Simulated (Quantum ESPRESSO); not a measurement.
# K₂TaCl₆: crystal structure

K₂TaCl₆ (space group Fm3̄m, No. 225), a = 9.485 Å. Cell and atoms were relaxed with LDA in Quantum ESPRESSO.

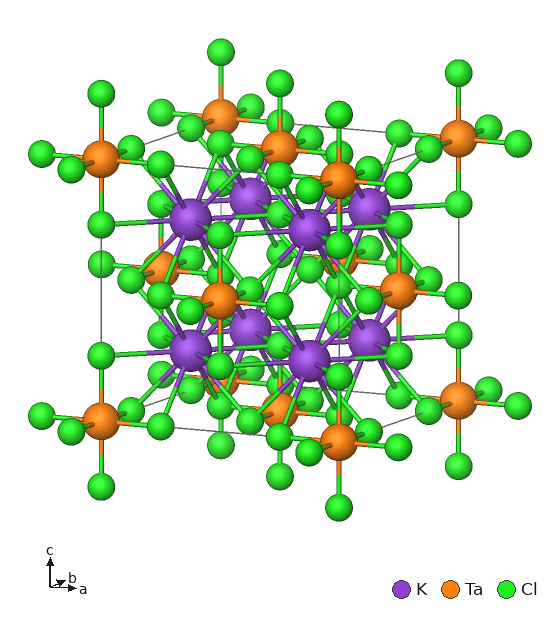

Atoms beyond the cell are drawn where they complete the neighbours of those inside.

## Read from the plot

1. By how many Cl atoms is K surrounded, and in which shape?
2. How many Cl atoms surround each Ta, and how are they arranged?
3. And seen from Cl: to which atoms is it bound?

## Answers

1. Twelve Cl, at the corners of a regular cuboctahedron, 3.35 Å away.
2. Six Cl, at the corners of a regular octahedron, 2.37 Å away.
3. To four K and one Ta.

The run (Quantum ESPRESSO's pw.x, cell relaxation, LDA, K2TaCl6, 9 atoms, k-mesh 4×4×4, cutoff 612.3 eV) took 5.6 min on 4 MPI ranks of Arm Neoverse V2, shared host.

[This study's Quantum ESPRESSO runs used version 7.5.]
